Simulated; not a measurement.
**TmGa₃: density, localisation and related maps**

Input file:

```
crystal:
  lattice:
    - [4.188, 0.0, 0.0]
    - [0.0, 4.188, 0.0]
    - [0.0, 0.0, 4.188]
  atoms:
    - { symbol: Tm, position: [0.0, 0.0, 0.0], spin: 2.0 }
    - { symbol: Ga, position: [0.5, 0.5, 0.0] }
    - { symbol: Ga, position: [0.5, 0.0, 0.5] }
    - { symbol: Ga, position: [0.0, 0.5, 0.5] }
hamiltonian:
  xc: pbe
  pseudopotentials: { kind: paw }
magnetization:
  spin_polarized: true
kpoints:
  mp_grid: { grid: [7, 7, 7] }
scf:
  occupations: { method: gaussian, width: 0.014 }
output:
  forces: true
  stress: true
  eigenvalues: true
  write_density: true
  write_potential: true
  elf: true
  volumetric_format: npy
```

Command:

```sh
dft run input.yaml --threads 2 --pin off --max-ram 5632MiB --backend cpu --events-out ev --progress --plain --runs-dir out
```

Below, planes, directions and counts refer to the conventional cell (a = 4.19 Å, b = 4.19 Å, c = 4.19 Å, α = 90.00°, β = 90.00°, γ = 90.00°).

Space group Pm-3m; computed pressure about 3 GPa in this cell; the SCF solution may not be the lowest one; no Hubbard U on the f states and no spin–orbit coupling; the program warned that a lower state may break the symmetry and an open shell was started evenly filled; spin-polarised.

The calculation used Kohn-Sham DFT of a periodic cell, PBE, built-in PAW.

The density is the valence pseudo-density of a PAW calculation; it isn't the true density close to the nuclei.

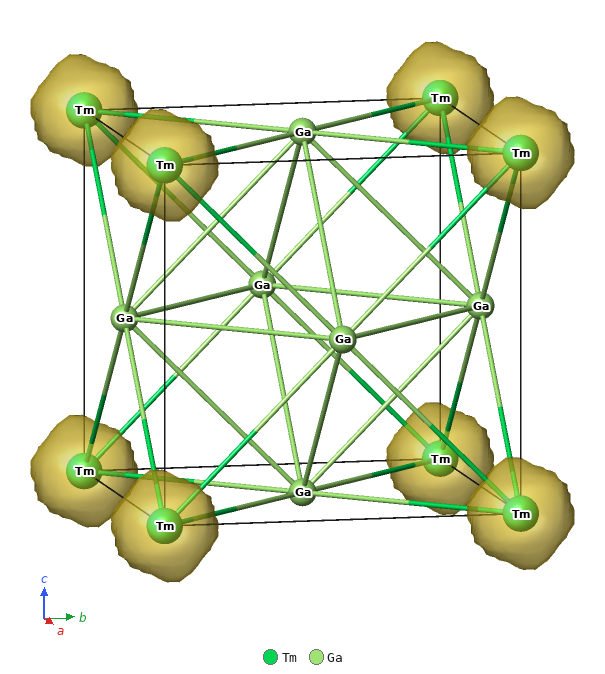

Figure 1. Isosurface of the spin density at +0.3 e/Å³ (yellow), seen slightly off an axis. Sticks mark near contacts.

Describe the spin distribution.

The spin density sits on Tm: +1.3 μB in one cell of 4 atoms: parallel moments, as they must be, since the calculation's own cell holds one magnetic site. The cell of the calculation (4 atoms) carries 1.1 μB of net spin moment.

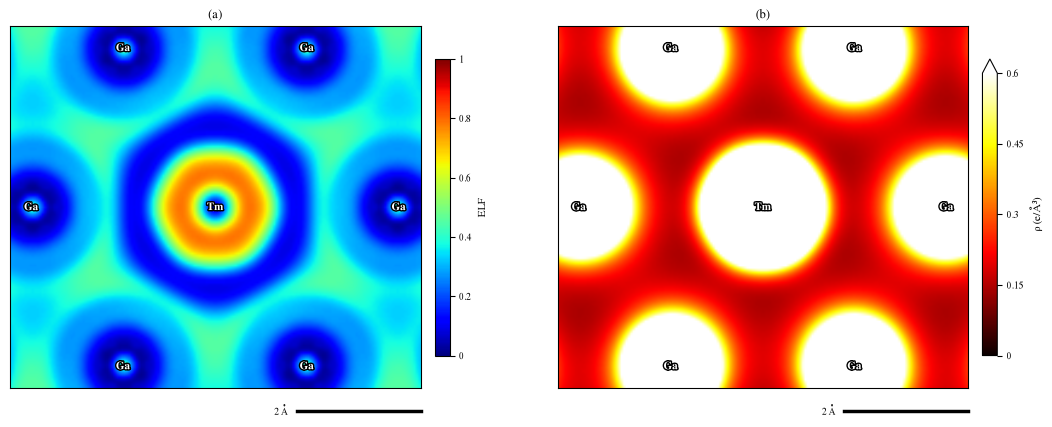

Figure 2. (a) ELF; (b) valence charge density (pseudo) on the (111) plane of the conventional cell.

Describe what can be read from this map.

- The section cuts through Tm and Ga sites.
- Tm–Ga (2.96 Å): the density is about 0.18 e/Å³ at the midpoint; the ELF is about 0.20 at the midpoint: no shared electron pair shows on this line.
- Ga–Ga (2.96 Å): the density is about 0.19 e/Å³ at the midpoint; the ELF is about 0.45 at the midpoint.
- Between the atoms the lowest density in this plane is 0.14 e/Å³.
- The features right at Tm and Ga lie inside the PAW spheres, where the map follows smoothed inner orbitals and isn't to be read closely.

A run of the PBE single point behind this (4 atoms in its input) took 55 s on 2 threads of Arm Neoverse V2, with a peak memory of 0.57 GiB. The host was shared, so the time is rough. The program was a development build.
